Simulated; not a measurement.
# SrAl2S4 (Cccm): Al_i (6-fold void), q = 0, part 2 of 3

Aim: the structure, spin and electronic states of Al_i (6-fold void) in SrAl2S4 (Cccm) with charge 0. The model is a cell of 56 host atoms with 1 Al put in.

Plane-wave PAW DFT, PBEsol; relaxation and single points of a defect supercell.

So far: Starting point; Relaxation, PBEsol.

## (3) Levels and charges at this geometry

Level of this step: plane-wave PAW DFT, PBEsol; single point of a neutral defect supercell on the structure relaxed with PBEsol.

Defect states can disperse in a cell of this size, so the energy is taken again at a 2×2×2 shifted mesh, on the relaxed structure. This run also reports how far each state near the gap is spread, and the spin density at the nuclei.

The sampling is now a 2×2×2 shifted mesh.

The input, q0_M1.point/input.yaml:

```yaml
crystal:
  checkpoint: "../q0_M1.relax.run"
  host: checkpoint
basis:
  ecutwfc: 420
  xc_grid: 2
hamiltonian:
  xc: pbesol
kpoints:
  mp_grid: { grid: [2, 2, 2], shift: [0.5, 0.5, 0.5] }
magnetization:
  spin_polarized: true
  initial_magnetization: 1
  spin_locking: { lock_magnetization: hard }
scf:
  occupations: { method: fermi_dirac, width: 0.01 }
  max_iter: 60
output:
  forces: true
  eigenvalues: true
  charged_corrections:
    epsilon: [5.15, 4.65, 4.64]
    static_epsilon: [9.32, 8.46, 7.92]
    defect_position: [0.356364, 0.370336, 0.129664]
  eigenstates: { localisation: true }
  populations: true
  efg: {}
checkpoint:
  read: "../q0_M1.relax.run"
  write: "../q0_M1.point.run"
  compress: false
  write_wavefunctions: false
  write_every: 100000
```

On the command line:

```
$ dft run input.yaml --threads 4 --pin off --max-ram 7536MiB --backend cpu --events-out ev --progress --plain --runs-dir out
```

Numbers of over 12 decimals in the logs are rounded to 6 here.

The program printed:

```text
[...]
crystal.checkpoint: the structure is that of <dir>, a `relax` run, at its step 6: its result, under pbesol at a charge of 0 e; 57 atoms read, 0 with a starting moment; crystal.structure_sha256 for this input is
Sr: output.efg is read without spin–orbit coupling, which moves field gradients at and beside such atoms by some per cent and up to a factor of two; PAW files take it under magnetization.noncollinear and magnetization.spin_orbit
[...]
Crystal: 57 atoms, lattice volume = 1277.713 Å³
Basis set: ecut = 420 eV, 24919 PW (Γ), exchange–correlation on 200×162×160 points (8 copies of the dense FFT grid, shifted against one another)
Bands: 219, of which v1, the nominal top of the filled ones, is band 162 counted from 1 (161 counted from 0)
Symmetry: 1 space group operations
[...]
k-points: 4 of 8 (time reversal used)
[...]
Starting moments: Σ|m| = 1 μB on 57 of 57 sites; this step starts from the density that it was given
[...]
iter 1 solved again at ethr=1.52e-6 eV; its pass at ethr=3.10e-3 eV (dr2=4.90e-3 eV) is discarded
[...]
SCF iter   7: F=-65251.500064 eV  HF=-65251.500064 eV  |F-HF|=7.76e-9  |Δ(HF+E_count)|=   1.07e-7  Δρ=2.53e-7 (↑2.53e-7 ↓2.33e-7)  dr2=6.98e-9  dr2_m=2.34e-11  M=1.000 μB ∫|m|=1.071 μB  ethr=1.90e-11  ⟨swp⟩=4.0  Hψ=4443  notcnv=0
SCF 1 converged in 7 iterations: F = -65251.500064 eV  dr2 = 6.98e-9
[...]
SCF converged after 7 iterations
Stability checked in part: among states of this total moment the steps that led to this state did not find it unstable. No probe was made; neither looks for a lower state of another moment (fixed_total_moment; see scf.lower_state_search)
Magnetization: 1.0000 μB (162.0000 up, 161.0000 down)
Absolute magnetization: 1.0768 μB (∫|ρ↑−ρ↓|, with the PAW one-centre terms)
[...]
Per-site moments (μB) at R_I (Å): [(0.00260233, 1.260894), (0.000943273, 1.263973), (0.00092798, 1.263077), [... 54 left out ...]
Free energy (F): -65251.500064 eV
[...]
Internal energy: -65251.500064 eV  (E = F + TS)
E sigma→0 (E₀):  -65251.500064 eV
Fermi energy:    8.098555 (↑ 8.185399, ↓ 7.008414) eV
[...]
--- Forces (eV/Å), atoms counted from 1 ---
  atom   1  Sr     0.00083832    -0.01304790    -0.00806477
  atom   2  Sr     0.00115757     0.00276633    -0.01389794
  [... 2 atoms left out ...]
  atom   5  Sr    -0.02454530    -0.00465761     0.00259933
  [... 2 atoms left out ...]
  atom   8  Sr     0.02512456     0.01299802     0.00985728
  [... 16 atoms left out ...]
  atom  25  S      0.02974034    -0.00122563     0.02389912
  [... 7 atoms left out ...]
  atom  33  S      0.01111302    -0.00731478    -0.03654297
  [... 3 atoms left out ...]
  atom  37  S     -0.01540010     0.02760417    -0.02930910
  [... 11 atoms left out ...]
  atom  49  S      0.01852066    -0.00973124    -0.01727770
  [... 1 atom left out ...]
  atom  51  S      0.01691228     0.02330701    -0.01234710
  [... 1 atom left out ...]
  atom  53  S     -0.02316025     0.01455531    -0.00501085
  atom  54  S     -0.03203474    -0.02217785     0.00032698
  [... 2 atoms left out ...]
  atom  57  Al    -0.00196600    -0.02057485     0.00637884
  max |Σ_I F_I| component: 5.77e-6 eV/Å
--- PAW observables at the nuclei: V_zz in 10²¹ V/m², potentials from the cell's mean, atoms counted from 1 ---
  [... 8 lines on atoms farther from the defect left out ...]
  atom   5  Sr V_zz =    -0.956506   η = 0.0357   by run symmetry: allowed
            electrostatic potential = -5506.856800 V   contact ρ = 400381.114781 e/Å³   contact ρ_s (e/Å³): all electrons +1.531484, valence +1.519865
  [... 4 lines on atoms farther from the defect left out ...]
  atom   8  Sr V_zz =    -0.956435   η = 0.0662   by run symmetry: allowed
[...]
atom  25  S  V_zz =    -4.402546   η = 0.8120   by run symmetry: allowed
[...]
atom  33  S  V_zz =    -4.431490   η = 0.8187   by run symmetry: allowed
[...]
atom  37  S  V_zz =    -4.449316   η = 0.8016   by run symmetry: allowed
[...]
atom  49  S  V_zz =    -4.421947   η = 0.7194   by run symmetry: allowed
[...]
atom  51  S  V_zz =    -4.425274   η = 0.7200   by run symmetry: allowed
[...]
atom  53  S  V_zz =    -4.391166   η = 0.7548   by run symmetry: allowed
[...]
atom  54  S  V_zz =    -4.385646   η = 0.7491   by run symmetry: allowed
[...]
atom  57  Al V_zz =    -7.232563   η = 0.0347   by run symmetry: allowed
[...]
--- Band table (eV; the first three rows and the last of 8) ---
[...]
[... further k-points left out ...]
--- Löwdin populations: 57 sites ---
  site symbol       q [e]    m [muB]
     0     Sr      8.3258     0.0024
     1     Sr      8.3197     0.0002
  [... 2 atoms left out ...]
     4     Sr      8.3232     0.0253
  [... 2 atoms left out ...]
     7     Sr      8.3231     0.0254
  [... 16 atoms left out ...]
    24      S      6.5152     0.0086
  [... 7 atoms left out ...]
    32      S      6.5153     0.0083
  [... 3 atoms left out ...]
    36      S      6.5141     0.0086
  [... 11 atoms left out ...]
    48      S      6.5067     0.0088
  [... 1 atom left out ...]
    50      S      6.5044     0.0090
  [... 1 atom left out ...]
    52      S      6.5052     0.0087
    53      S      6.5066     0.0085
  [... 2 atoms left out ...]
    56     Al      3.3142     0.5564
  spilling = 0.012947 (of n_electrons = 323.000000)
```

Run time: 3 min. Hardware: 4 threads of Arm Neoverse V1, shared host; peak memory 5.4 GiB.

In the SCF lines HF is the Harris–Foulkes energy and dr2 the Hartree energy of the density residual, in eV; the loop may stop once dr2 is under the threshold and the program's other checks hold. Hψ counts applications of the Hamiltonian.

Under PBEsol at a 2×2×2 shifted mesh the largest force component on this structure is 0.04 eV/Å.

States next to the filling edge at the first k-point, on the run's own zero (eigenstates.tsv). The participation number counts the atoms that a state is spread over, of 57; bands count from 0.

```
spin  band  energy (eV)  occupation  participation  largest share on  share
down   155        4.318        1.00           37.8               S46   0.04
down   156        4.386        1.00           33.7               S41   0.05
down   157        4.399        1.00           35.2               S43   0.05
down   158        4.418        1.00           33.5               S36   0.05
down   159        4.427        1.00           29.0               S30   0.05
down   160        5.620        1.00            5.0              Al57   0.43
down   161        8.350        0.00           13.1              Al57   0.22
down   162        8.552        0.00           41.4              Al57   0.06
down   163        8.588        0.00           40.5              Al57   0.07
down   164        8.659        0.00           35.0              Al57   0.11
down   165        8.728        0.00           42.1               Sr2   0.07
  up   156        4.381        1.00           33.3               S41   0.05
  up   157        4.395        1.00           35.2               S43   0.05
  up   158        4.414        1.00           34.1               S36   0.05
  up   159        4.422        1.00           29.2               S30   0.05
  up   160        5.363        1.00            6.1              Al57   0.38
  up   161        7.804        1.00            6.1              Al57   0.36
  up   162        8.529        0.00           36.2              Al57   0.10
  up   163        8.566        0.00           37.7              Al57   0.08
  up   164        8.614        0.00           34.3              Al57   0.11
  up   165        8.705        0.00           43.9               Sr2   0.06
  up   166        8.731        0.00           48.6              Al11   0.04
```

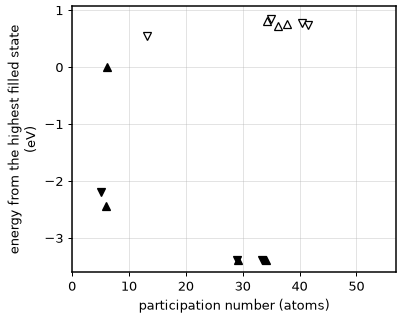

States next to the filling edge at the first k-point: energy against spread. Filled marks are occupied, open marks empty; triangles up and down are the spins.

Under PBEsol at the first k-point of a 2×2×2 shifted mesh, the highest filled state is spin up, spread over 6 of 57 atoms, and the lowest empty one, 0.55 eV above it, is spin down, spread over 13 of 57 atoms.

Valence electrons by atom (Löwdin), nearest atoms first, with the excess over far atoms of the same element, which can also hold differences between inequivalent host sites (the log counts sites from 0):

```
atom  distance from the centre (Å)  electrons  excess
Al57                          0.28      3.314   0.857
 S33                          2.94      6.515  -0.050
 S49                          2.95      6.507  -0.058
 S37                          3.02      6.514  -0.051
 S54                          3.09      6.507  -0.058
 Sr5                          3.14      8.323   0.000
 Sr8                          3.15      8.323   0.000
 S51                          3.19      6.504  -0.061
```

The largest moments in the atoms' spheres: Al57 0.27, Sr8 0.07, Sr5 0.07, S32 0.00, S51 0.00, S37 0.00 μB.

Contact couplings A = (2/3) μ0 ge μB gN μN ρs / (2S h), for each element's most abundant magnetic isotope:

```
atom  isotope  distance from the centre (Å)  contact spin density (e/Å³)  A (MHz)
Al57     27Al                          0.28                       -0.338    -58.3
 Sr8     87Sr                          3.15                         1.54    -44.3
 Sr5     87Sr                          3.14                         1.53    -44.1
 S51      33S                          3.19                        0.266     13.5
 S49      33S                          2.95                        0.256     13.0
 S53      33S                          3.32                        0.243     12.3
 S54      33S                          3.09                        0.238     12.1
 S32      33S                          3.41                        0.229     11.7
 S37      33S                          3.02                        0.226     11.5
 S25      33S                          3.34                        0.224     11.4
```

[end of part 2 of 3]

[Logs are printed without paths, hosts, clocks, repeated set-up lines and the standing remarks that a program may print on its own settings, such as how far it seeks lower states.]

[Hosts, paths, dates, database ids (printed as entryN), source tags and the programs' standing remarks are cut or masked in the printed files.]

[A defect's name tells the site on which it was built; relaxed atoms can leave that site.]

[For some hosts the program warned that the k-mesh of the response run may be too coarse for force constants and the static dielectric constant; such warnings are not shown here.]
